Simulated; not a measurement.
# Phonons of AlAs with LDA and PBE

AlAs in the cubic space group F4̄3m. Each set was computed at the lattice constants that its functional gives at zero pressure. Both runs share their settings: phonons by linear response on a 4 × 4 × 4 mesh of wavevectors (a plane-wave cutoff of 420 eV and 8 × 8 × 8 k-points).

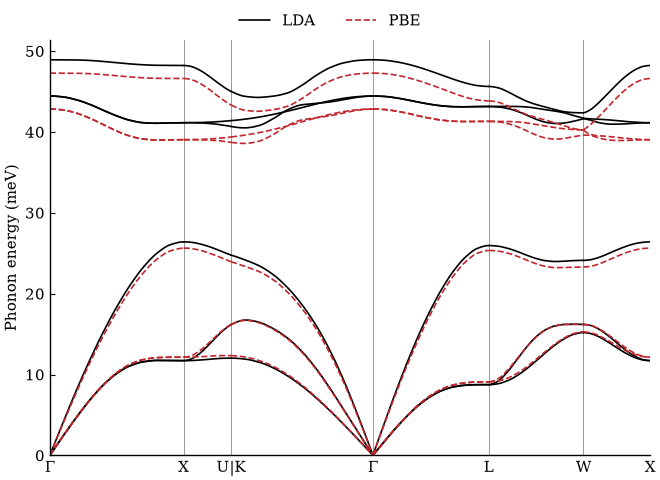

| functional | lattice constants | highest frequency on the path |
| --- | --- | --- |
| LDA | a = 5.629 Å | 48.9 meV |
| PBE | a = 5.728 Å | 47.3 meV |

The larger the cell, the lower the top of the spectrum: from LDA to PBE the volume grows by 5.4 % and the highest frequency falls by 3.4 %. At X the lowest branch lies at 11.7 meV (LDA) and 12.1 meV (PBE).

What the underlying runs cost (DFPT phonons, AlAs, 2 atoms, k-mesh 8×8×8, cutoff 420 eV, q-mesh 4×4×4), all on 4 threads of Arm Neoverse V1, shared host:

| level | wall time |
| --- | --- |
| LDA | 82 s |
| PBE | 71 s |
